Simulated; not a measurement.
The system is Li2CuO2, space group Immm.

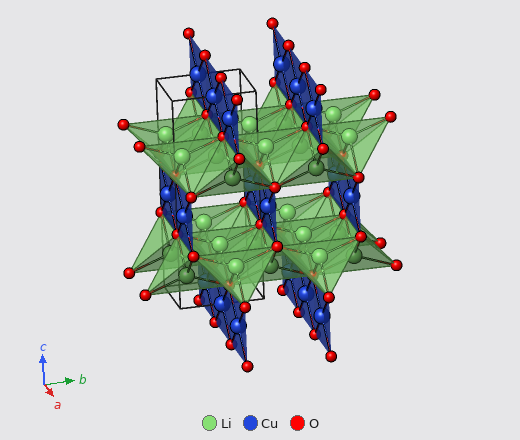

The structure (lithium green, copper blue, oxygen red). 2×2×1 conventional cells are drawn. Some periodic images of atoms are drawn too.

Symmetry: Immm, No. 71, orthorhombic system. The conventional cell has a = 2.860 Å, b = 3.654 Å, c = 9.377 Å, α = 90.00°, β = 90.00°, γ = 90.00°. Li has 4 O at 1.94 to 1.97 Å nearest. Nearest to Cu lie 4 O at 1.96 Å. O has 4 Li at 1.94 to 1.97 Å and 2 Cu at 1.96 Å nearest. Farther neighbours and most contacts between anions are not listed.

```
Li Cu O
1.0
    -1.43011    1.82723    4.68870
     1.43011   -1.82723    4.68870
     1.43011    1.82723   -4.68870
Li Cu O
2 1 2
Direct
  0.78690 0.28690 0.50000
  0.21310 0.71310 0.50000
  0.50000 0.00000 0.50000
  0.35770 0.35770 0.00000
  0.64230 0.64230 0.00000
```

Level of theory: PBEsol with U = 6 eV on Cu d; plane-wave spin-polarised DFT, collinear, default PAW files, self-consistent single point. Run with cutoff 420 eV, 14×14×14 k-mesh, Fermi-Dirac occupations, smearing width 0.1 eV, search for lower states off, initial order ferro +, supercell matrix ([1, 0, 0], [0, 1, 0], [0, 0, 1]), start orbitals matrices of the lowest run, starting moments 0 0 1 0 0 μB. The run is spin-polarised. Functional: PBEsol with U = 6 eV on Cu d. The cell is a database entry; whether it is the phase that this substance takes at low temperature was not checked, so the results belong to this structure alone. The program's own search for lower states was off in the run that this rests on.

Q: What does the calculation give for the site moment?

The site moments add up to 0.97 μB, near the cell's 1.00 μB; the rest lies between the atoms. Symmetry leaves 3 kinds of site among the 5 atoms, and equivalent atoms carry values of equal size. Of the site moment by atom, the largest in size is 0.597 μB, on Cu3.

Site moment by atom:

```csv
atom,site moment (μB)
Li1,0.005
Li2,0.005
Cu3,0.597
O4,0.181
O5,0.181
```

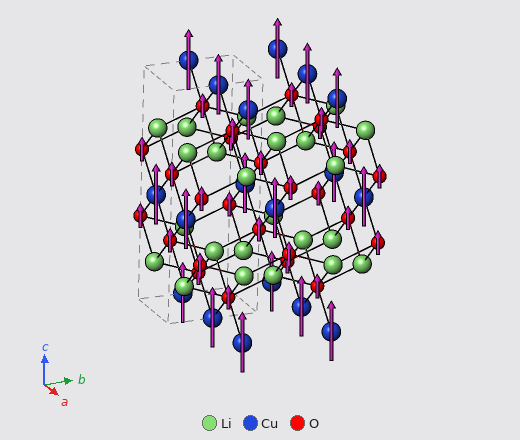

Site moment as arrows, the longest 0.597 μB. Up and down stand for the sign. Arrows give size and sign along the axis of quantisation, drawn up and down the page. Each arrow also spans its atom, so small moments look longer than they are. 2×2×1 conventional cells are drawn.

Measured cost: 9.2 s on 8 threads of Arm Neoverse V2, shared host (SCF, PBEsol+U, spin-polarised, Li2CuO2, 5 atoms, k-mesh 14×14×14, cutoff 420 eV).

[Logs and program files are shortened in this print: banners, set-up blocks, solver, clock and traceback lines can be left out without a mark of their own.]

[Logs are printed without paths, hosts, clocks, repeated set-up lines and the standing remarks that a program may print on its own settings, such as how far it seeks lower states.]

[Hosts, paths, dates, database ids (printed as entryN), source tags and the programs' standing remarks are cut or masked in the printed files.]

[Where a cell is said to come from a database of computed structures, the database is the Materials Project.]
